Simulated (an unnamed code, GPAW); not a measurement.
# Optical response of a layer of Ga2TeS (model structure), part 2 of 2

Aim: how much light one layer of Ga2TeS (model structure) absorbs, and at which energies. The cell was made here by substitution or stacking, whether or not such a phase is known. The cell is first relaxed with the unnamed code.

GPAW 26.7.0; DFT, RPBE, plane-wave PAW (GPAW data sets), scalar-relativistic, RPA, optical limit.

So far: The starting structure; Relaxation.

## (3) Ground state

The self-consistent density comes first; it also tells whether there is a gap, which decides the occupations and the need for a Drude term.

This step: DFT, RPBE, plane-wave PAW (GPAW data sets), scalar-relativistic, ground state (GPAW 26.7.0).

The cell differs from the one that the last finished run ended in (c 33.552 → 20.713 Å).

gs.py

```python
from ase import Atoms
from ase.dft.bandgap import bandgap
from gpaw import GPAW, PW, FermiDirac

atoms = Atoms(['Te', 'Ga', 'Ga', 'S'],
              cell=[[3.950341068028, -0.000000002893, 0.000000000000],
                    [-1.975170531508, 3.421095719972, 0.000000000000],
                    [0.000000000000, 0.000000000000, 20.713161880000]],
              scaled_positions=[[1.000000000000, 0.000000000000, 0.383633074200],
                                [0.666666666667, 0.333333333333, 0.570450923400],
                                [0.666666666667, 0.333333333333, 0.449819985700],
                                [1.000000000000, 0.000000000000, 0.616366925800]],
              pbc=[True, True, False])
atoms.calc = GPAW(mode=PW(400), xc='RPBE', kpts={'size': (7, 7, 1), 'gamma': True},
                  occupations=FermiDirac(0.05), maxiter=150, txt='gs.txt')
print('energy (eV)', atoms.get_potential_energy())
print('Fermi level (eV)', atoms.calc.get_fermi_level())
print('valence electrons', atoms.calc.get_number_of_electrons())
print('gap (eV)', bandgap(atoms.calc, output=None)[0])
print('direct gap (eV)', bandgap(atoms.calc, direct=True, output=None)[0])
atoms.calc.write('gs.gpw')
```

The run is started by

```sh
$ OMP_NUM_THREADS=1 python gs.py
```

Numbers of over 12 decimals in the logs are rounded to 6 here.

Log:

```text
__  _  _
 | _ |_)|_||  |
 |__||  | ||/\| - 26.7.0

Versions:
  Python: 3.12.14
  ASE:    3.29.0
  Numpy:  2.5.5
  Scipy:  1.18.1
  Libxc:  7.0.0

Input parameters:
  mode=PW(ecut=400.0),
  kpts=MonkhorstPack(size=(7, 7, 1), gamma=True),
  maxiter=150,
  occupations=Occupations(name='fermi-dirac', width=0.05, fixmagmom=False),
  xc=XC(name='RPBE')

Diagonalizing LCAO Hamiltonian
Converting LCAO to pw mode

            S
        Ga

        Ga

            Te

Atoms  # Å, Bohr magnetons
|   | symbol |        x |         y |         z |    initial magnetic moments |
| 0 |     Te | 3.950341 | -0.000000 |  7.946254 | ( 0.0000,  0.0000,  0.0000) |
| 1 |     Ga | 1.975171 |  1.140365 | 11.815842 | ( 0.0000,  0.0000,  0.0000) |
| 2 |     Ga | 1.975171 |  1.140365 |  9.317194 | ( 0.0000,  0.0000,  0.0000) |
| 3 |      S | 3.950341 | -0.000000 | 12.766908 | ( 0.0000,  0.0000,  0.0000) |

Unit cell  # Å
| periodic |         x |         y |         z |   lengths |     angles |
|      yes |  3.950341 | -0.000000 |  0.000000 |  3.950341 |  90.000000 |
|      yes | -1.975171 |  3.421096 |  0.000000 |  3.950341 |  90.000000 |
|       no |  0.000000 |  0.000000 | 20.713162 | 20.713162 | 120.000000 |

Number of symmetries: 6
Symmetry operations  # r_c * U_cc + t_c -> r_c
|   | kind |            matrix            |
| 0 |  σ   |  1, 1, 0,  0,-1, 0,  0, 0, 1 |
| 1 |  E   |  1, 0, 0,  0, 1, 0,  0, 0, 1 |
| 2 |  C3  |  0, 1, 0, -1,-1, 0,  0, 0, 1 |
| 3 |  σ   |  0,-1, 0, -1, 0, 0,  0, 0, 1 |
| 4 |  σ   | -1, 0, 0,  1, 1, 0,  0, 0, 1 |
| 5 |  C3  | -1,-1, 0,  1, 0, 0,  0, 0, 1 |

BZ-sampling:
  Number of BZ points: 49
  Number of IBZ points: 8

  Monkhorst-Pack size: [7, 7, 1]
  Monkhorst-Pack shift: [0, 0, 0]

K-points  # in reciprocal-cell coordinates
|   |                                coordinates |     weight |
| 0 | (  0.00000000,   0.00000000,   0.00000000) | 0.02040816 |
| 1 | (  0.14285714,   0.00000000,   0.00000000) | 0.12244898 |
| 2 | (  0.28571429,  -0.14285714,   0.00000000) | 0.12244898 |
| 3 | (  0.28571429,   0.00000000,   0.00000000) | 0.12244898 |
| 4 | (  0.42857143,  -0.14285714,   0.00000000) | 0.24489796 |
| 5 | (  0.42857143,   0.00000000,   0.00000000) | 0.12244898 |
| 6 | (  0.42857143,   0.28571429,   0.00000000) | 0.12244898 |
| 7 | (  0.42857143,   0.42857143,   0.00000000) | 0.12244898 |

Plane wave coefficients: 5135
Cutoff: 400.0 eV

Spin-components: 1 (collinear spins)
Bands:           15
Projectors:      20
Spin-degeneracy: 2
Datatype:        complex128

Parallelization:
  kpt:    1
  domain: 1
  band:   1

Density:
  Valence electrons: 18.0
  Components: 1
  Grid points: [20 20 96]
  Charge: 0.0  # |e|

Potential:
  Grid points: [20 20 96]

species:
  Te:
    name:    Tellurium
    id:
    Z:       52.0
    valence: 6
    core:    46
    charge:  0.0  # [|e|]
    compensation charges:
      type: gauss
      rc: 0.36  # [Å]
      lmax: 2
    cutoffs:
      filter: 2.09  # [Å]
      core: 3.17  # [Å]
    projectors
    | kind |    occ | energy [eV] | rcut [Å] |
    |   5s |  2.000 |     -15.026 |    1.180 |
    |   5p |  4.000 |      -5.917 |    1.196 |
    |    s |        |      12.185 |    1.180 |
    |    p |        |      21.294 |    1.196 |
    |    d |        |       0.000 |    1.238 |

    Using partial waves for Te as LCAO basis

  Ga:
    name:    Gallium
    id:
    Z:       31.0
    valence: 3
    core:    28
    charge:  0.0  # [|e|]
    compensation charges:
      type: gauss
      rc: 0.37  # [Å]
      lmax: 2
    cutoffs:
      filter: 2.06  # [Å]
      core: 4.17  # [Å]
    projectors
    | kind |    occ | energy [eV] | rcut [Å] |
    |   4s |  2.000 |      -8.878 |    1.164 |
    |   4p |  1.000 |      -2.543 |    1.164 |
    |    s |        |      18.334 |    1.164 |
    |    p |        |      24.668 |    1.164 |
    |    d |        |       0.000 |    1.164 |

    Using partial waves for Ga as LCAO basis

  S:
    name:    Sulfur
    id:
    Z:       16.0
    valence: 6
    core:    10
    charge:  0.0  # [|e|]
    compensation charges:
      type: gauss
      rc: 0.24  # [Å]
      lmax: 2
    cutoffs:
      filter: 1.77  # [Å]
      core: 1.66  # [Å]
    projectors
    | kind |    occ | energy [eV] | rcut [Å] |
    |   3s |  2.000 |     -17.247 |    0.974 |
    |   3p |  4.000 |      -6.991 |    0.979 |
    |    s |        |       9.964 |    0.974 |
    |    p |        |      20.220 |    0.979 |
    |    d |        |       0.000 |    0.900 |

    Using partial waves for S as LCAO basis

Reference energy: -301442.515428  # eV

eigensolver:
  PPCG
  Converge bands: occupied
  niter=2

density mixing:
  MSR1-Mixer
  Pratt-step length: 0.05
  Maximum mixing coefficient: 0.75
  Old densities: 10
  SVD Regularization: 0.005
  Good broyden scale: 1.0
  Trust region scale: 1.0
  Backstep threshold: 4.0
  History deletion threshold: 6.0
  Fourier metric: weight=20.0, sigma=0.015

occupation numbers:
  Fermi-Dirac:
    width: 0.0500  # eV

poisson solver:
  ecut: 3200.0  # eV

xc functional:
  name: RPBE with 2 nearest neighbor stencil

convergence criteria:
- Maximum [total energy] change in last 3 cyles: 0.0005 eV / valence electron
- Maximum integral of absolute [dens]ity change: 0.0001 electrons / valence electron
- Maximum integral of absolute [eigenst]ate change: 4e-08 eV^2 / valence electron
maximum number of iterations: 150

SCF iterations
|iter     |      energy | eigst |  dens |
|iter:   1||  -13.943743 | -0.38 |       |
|iter:   2||  -13.887643 | -1.80 | -0.93 |
|iter:   3||  -13.857060 | -1.91 | -0.97 |
|iter:   4||  -13.766475 | -2.25 | -1.26 |
|iter:   5||  -13.711305 | -2.46 | -1.49 |
|iter:   6||  -13.706327 | -3.02 | -1.89 |
|iter:   7||  -13.704765c| -3.84 | -2.15 |
|iter:   8||  -13.704832c| -4.76 | -2.79 |
|iter:   9||  -13.704842c| -5.66 | -3.21 |
|iter:  10||  -13.704844c| -6.35 | -3.75 |
|iter:  11||  -13.704844c| -7.09 | -4.40c|
|iter:  12||  -13.704844c| -7.61c| -4.92c|

Converged in 12 steps
Energy contributions relative to reference atoms: (reference = -301442.515428)

Energy contributions:
  Kinetic:          28.362797
  Coulomb:         -26.352581
  Zero:              0.224152
  External:          0.000000
  Xc:              -15.939211
  Entropy:          -0.000003
  Spinorbit:         0.000000
  ----------------------------
  Free energy:     -13.704845
  Extrapolated:    -13.704844

dipole moment: (-12.022200, -27.122449, -0.074994)  # |e|*Ang

Fermi level: -1.210
Eigenvalues  # (at kpt = [0.000, 0.000, 0.000])
| band index |      eig [eV] | occ [0-2] |
|          0 |       -14.805 |     2.000 |
|          1 |       -13.573 |     2.000 |
|          2 |        -7.658 |     2.000 |
|          3 |        -5.131 |     2.000 |
|          4 |        -3.655 |     2.000 |
|          5 |        -3.655 |     2.000 |
|          6 |        -2.278 |     2.000 |
|          7 |        -1.729 |     2.000 |
|          8 |        -1.729 |     2.000 |
|          9 |        -0.726 |     0.000 |
|         10 |         1.134 |     0.000 |
|         11 |         2.144 |     0.000 |
|         12 |         2.144 |     0.000 |
|         13 |         2.824 |     0.000 |
|         14 |         3.441 |     0.000 |

Gap: 1.003 eV
Transition (v -> c):
  (s=0, k=0, n=8, [0.00, 0.00, 0.00]) -> (s=0, k=0, n=9, [0.00, 0.00, 0.00])
No difference between direct/indirect transitions
vacuum-level: 3.559  # V

--- standard output ---
energy (eV) -13.704844
Fermi level (eV) -1.209943
valence electrons 18.0
gap (eV) 1.003440
direct gap (eV) 1.003440
```

This step gave:

| Property | Result |
| --- | --- |
| energy | -13.70 eV |
| Fermi energy | -1.210 eV |
| gap on the k-mesh | 1.003 eV |
| direct gap on the mesh | 1.003 eV |
| electrons | 18 |

There is a gap, 1.00 eV on this mesh (points off the mesh can give less), so no carriers' term is needed.

## (4) Bands for the response

The response needs many more empty bands than the density does.

This step: DFT, RPBE, plane-wave PAW (GPAW data sets), scalar-relativistic, bands at fixed density (GPAW 26.7.0).

nscf.py

```python
from ase.dft.bandgap import bandgap
from gpaw import GPAW, FermiDirac

calc = GPAW('gs.gpw').fixed_density(kpts={'size': (24, 24, 1), 'gamma': True}, nbands=62, convergence={'bands': 56},
                                    occupations=FermiDirac(0.001), txt='nscf.txt')
print('gap (eV)', bandgap(calc, output=None)[0])
print('direct gap (eV)', bandgap(calc, direct=True, output=None)[0])
print('top band over the Fermi level (eV)', min(calc.get_eigenvalues(kpt=k)[55] for k in range(len(calc.get_ibz_k_points()))) - calc.get_fermi_level())
calc.write('full.gpw', mode='all')
```

The run is started by

```sh
$ OMP_NUM_THREADS=1 python nscf.py
```

Log:

```text
Diagonalizing LCAO Hamiltonian
Converting LCAO to pw mode
convergence criteria:
- Maximum integral of absolute [eigenst]ate change: 4e-08 eV^2 / valence electron
maximum number of iterations: 150

SCF iterations
|iter     |      energy | eigst |  dens |
|iter:   1||             | +3.67 |       |
|iter:   2||             | +2.31 |       |
|iter:   3||             | +1.30 |       |
|iter:   4||             | +0.05 |       |
|iter:   5||             | -1.01 |       |
|iter:   6||             | -1.83 |       |
|iter:   7||             | -2.54 |       |
|iter:   8||             | -3.25 |       |
|iter:   9||             | -3.93 |       |
|iter:  10||             | -4.63 |       |
|iter:  11||             | -5.29 |       |
|iter:  12||             | -5.95 |       |
|iter:  13||             | -6.54 |       |
|iter:  14||             | -6.98 |       |
|iter:  15||             | -7.41c|       |
SCF steps: 15
  __  _  _
 | _ |_)|_||  |
 |__||  | ||/\| - 26.7.0

Versions:
  Python: 3.12.14
  ASE:    3.29.0
  Numpy:  2.5.5
  Scipy:  1.18.1
  Libxc:  7.0.0

Input parameters:
  mode=PW(ecut=400.0),
  convergence={'bands': 56},
  gpts=array([20, 20, 96]),
  kpts=MonkhorstPack(size=(24, 24, 1), gamma=True),
  maxiter=150,
  nbands=62,
  occupations=Occupations(name='fermi-dirac', width=0.001, fixmagmom=False),
  parallel={},
  xc=XC(name='RPBE')

--- standard output ---
gap (eV) 1.003440
direct gap (eV) 1.003440
top band over the Fermi level (eV) 17.229016
```

## (5) Dielectric function, RPA

Transitions between filled and empty bands, summed over the zone, give the optical response, so mesh, band count and broadening shape it.

The induced potential is part of this response.

This step: DFT, RPBE, plane-wave PAW (GPAW data sets), scalar-relativistic, RPA, optical limit (GPAW 26.7.0).

df.py

```python
from gpaw.response.df import DielectricFunction

df = DielectricFunction('full.gpw', frequencies={'type': 'nonlinear', 'domega0': 0.03, 'omega2': 8},
                        ecut=50,
                        eta=0.05,
                        nbands=56,
                        truncation='2D',
                        txt='df.txt')
for direction in ['x', 'z']:
    df.get_polarizability(xc='RPA', direction=direction, filename=f'df_{direction}.csv')
```

The run is started by

```sh
$ OMP_NUM_THREADS=1 python df.py
```

Log:

```text
Using integrator: PointIntegrator
NonLinearFrequencyDescriptor(from 0.000 to 32.111 eV, 403 points)
Nonperiodic BCs:  [False False  True]
Using integrator: PointIntegrator
NonLinearFrequencyDescriptor(from 0.000 to 32.111 eV, 403 points)
Nonperiodic BCs:  [False False  True]

Calculating chi0 body with:
    Ground state adapter containing:
    Number of spins: 1
    Number of kpoints: 576
    Number of irreducible kpoints: 61
    Number of completely occupied states: 9
    Number of partially occupied states: 9

    Linear response parametrization:
    q_c: [0.0, 0.0, 0.0]
    Number of frequency points: 403
    Planewave cutoff: 50.0
    Number of bands: 56
    Number of planewaves: 215
    Broadening (eta): 0.05

Integrating chi0 body.

Symmetries of q_c:
    Direct symmetries (Uq -> q): 6
    Indirect symmetries (TUq -> q): 6
In total 12 allowed symmetries.

61 groups of equivalent kpoints. 89.409722% reduction.

Integral kind: spectral function

Calculating chi0 optical extensions with:
    Ground state adapter containing:
    Number of spins: 1
    Number of kpoints: 576
    Number of irreducible kpoints: 61
    Number of completely occupied states: 9
    Number of partially occupied states: 9

    Linear response parametrization:
    Number of frequency points: 403
    Planewave cutoff: 50.0
    Number of bands: 56
    Number of planewaves: 215
    Broadening (eta): 0.05
Integrating chi0 head and wings.

Symmetries of q_c:
    Direct symmetries (Uq -> q): 6
    Indirect symmetries (TUq -> q): 6
In total 12 allowed symmetries.

61 groups of equivalent kpoints. 89.409722% reduction.

Integral kind: spectral function wings
```

Numbers from this step:

```
static polarisability along x : 4.600 Å
```

Some rows of df_x.csv (energy; Re and Im without local fields; Re and Im with them):

```text
0.000000, 5.339020, 0.000000, 4.600108, -0.000000
0.460735, 5.440178, 0.023705, 4.689470, 0.021082
0.943989, 5.996540, 0.269941, 5.202575, 0.260023
1.451455, 5.847957, 0.487436, 4.975001, 0.478307
1.984998, 6.530775, 0.525848, 5.484392, 0.498825
2.546682, 9.038365, 1.246987, 7.516299, 1.041052
3.138794, 10.383135, 5.512595, 8.360445, 4.453308
3.763875, 1.522218, 9.357086, 1.369152, 7.986503
4.424758, -0.805326, 10.406218, 0.389683, 9.026878
5.124608, -1.753952, 6.567794, -1.212564, 5.487116
5.866977, -3.796385, 5.768834, -2.291982, 5.627484
6.655862, -2.493398, 3.601674, -2.015275, 3.180515
7.495775, -2.522494, 2.089203, -2.150823, 2.150571
8.391833, -2.162734, 1.308404, -1.910286, 1.367631
9.349861, -1.868181, 1.277647, -1.459819, 1.239397
10.376517, -1.470249, 0.705075, -1.257845, 0.672752
11.479449, -1.283353, 0.442639, -1.136966, 0.600343
12.667487, -1.000155, 0.382433, -0.881264, 0.389063
13.950874, -0.873221, 0.312243, -0.724461, 0.357550
15.341572, -0.727797, 0.239502, -0.544959, 0.262021
16.853625, -0.606622, 0.152657, -0.501415, 0.195898
```

The absorbance of the free sheet, E ∥ x has structure finer than the step of the table below, so its rows give means over 1 eV, whole bins alone (the curve runs from 0 to 17.2 eV). Peaks (eV: height): 3.6: 22.9, 4.5: 20.2, 5.8: 17.8.

Sum at mesh points, not converged in k; values under the direct gap are tails of Lorentzian lines. The absorbance of the free sheet, E ∥ x by photon energy; means over each step:

```csv
photon energy (eV),"absorbance of the free sheet, E ∥ x (%)"
1,0.227
2,0.691
3,7.89
4,17.8
5,15.5
6,14.1
7,11.0
8,8.39
9,6.89
10,5.37
11,4.65
12,3.42
13,2.90
14,2.79
15,2.33
16,2.74
```

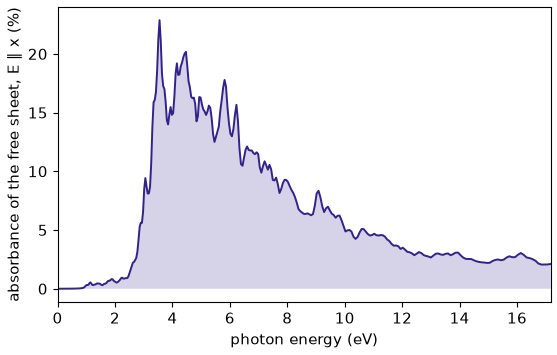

Absorbance of the free sheet, E ∥ x, plotted against photon energy.

The Im polarisability per area has structure finer than the step of the table below, so its rows give means over 1 eV, whole bins alone (the curve runs from 0 to 17.2 eV). Peaks (eV: height): E ∥ x 3.6: 13.5, 4.2: 9.12, 5.8: 5.91; E ∥ z 16.0: 1.55.

Sum at mesh points, not converged in k; values under the direct gap are tails of Lorentzian lines. The Im polarisability per area by photon energy; means over each step:

```csv
photon energy (eV),E ∥ x (Å),E ∥ z (Å)
1,0.304,0.00100
2,0.537,0.0144
3,4.48,0.0256
4,8.71,0.0476
5,5.88,0.0787
6,4.39,0.0769
7,2.81,0.0820
8,1.82,0.160
9,1.30,0.247
10,0.900,0.242
11,0.699,0.288
12,0.466,0.449
13,0.362,0.643
14,0.323,0.998
15,0.250,1.20
16,0.276,1.45
```

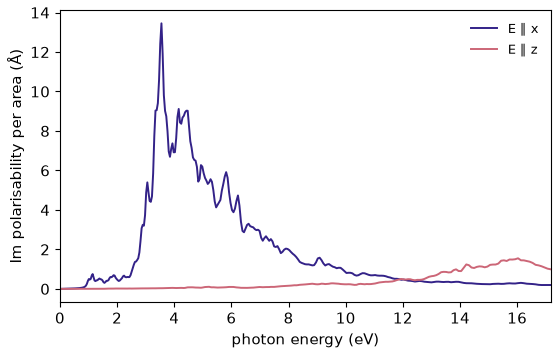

Im polarisability per area against photon energy.

## (6) Outcome

```
static polarisability along x : 4.60 Å
```

In words: At this level (RPBE, RPA) the Ga2TeS sheet has a static in-plane polarisability of 4.60 Å and absorbs 0.9 % of green light at normal incidence. On the mesh the gap is 1.00 eV and the least direct gap 1.00 eV. Excitons and phonon-assisted transitions are missing; RPBE gaps are as a rule too small, which pulls the onset down and the polarisability up. Spin-orbit coupling is left out although heavy atoms are present. The curves end at 17 eV, about where the summed bands run out. GPAW gives the polarisability directly, with the Coulomb interaction cut off across the sheet. The sum runs over mesh points 0.08 Å⁻¹ apart with no interpolation, so peaks are partly noise of the mesh; over so small a direct gap single mesh points weigh heavily, so ε∞, n and their changes from run to run can be far off.

[Machine, clock and banner lines and Python warnings are left out of the logs.]

[Logs are printed without paths, hosts, clocks, repeated set-up lines and the standing remarks that a program may print on its own settings, such as how far it seeks lower states.]

[Hosts, paths, dates, database ids (printed as entryN), source tags and the programs' standing remarks are cut or masked in the printed files.]
